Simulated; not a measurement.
# KBr: from ε₂ to the dielectric constant ε∞

KBr, cubic, space group Fm3̄m (No. 225); a = 6.600 Å. The response was computed with PBE, from independent transitions between the bands, on a mesh of 10 × 10 × 10 k-points with the bands interpolated in between, with Gaussian lines of 0.17 eV full width.

By the Kramers–Kronig relation, ε₂ at all energies fixes ε₁ at zero, which with the ions held still is ε∞.

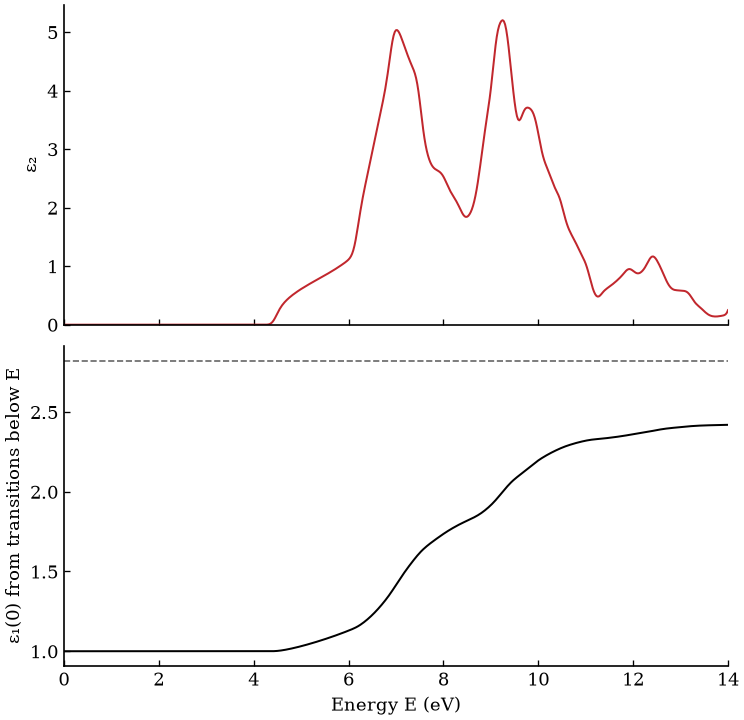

The lower curve adds up the transitions by ε₁(0) = 1 + (2/π) ∫ ε₂(E)/E dE, from zero to the energy on the axis. The dashed line marks where the run's own curve of ε₁ starts, 2.82. Half of what exceeds 1 is reached at 9.0 eV; transitions above 12 eV add 0.46. The integral ends at 2.42; the missing 0.40 belongs to transitions beyond the plot. Weighted with E instead of 1/E, the same integral counts electrons: up to 14 eV it comes to 5.2 electrons for each KBr.

Without local fields ε∞ as a rule comes out larger than with them. No excitons are included, and in a crystal with so wide a gap they dominate the measured onset. Since PBE tends to underestimate gaps, a measured ε∞ is probably lower.

Cost of the run (SCF, optical response and bands, PBE, KBr, 2 atoms, k-mesh 6×6×6, cutoff 420 eV, dense mesh 10×10×10): 3.1 s of wall time on 4 threads of Intel Xeon 6975P-C (Granite Rapids), shared host.
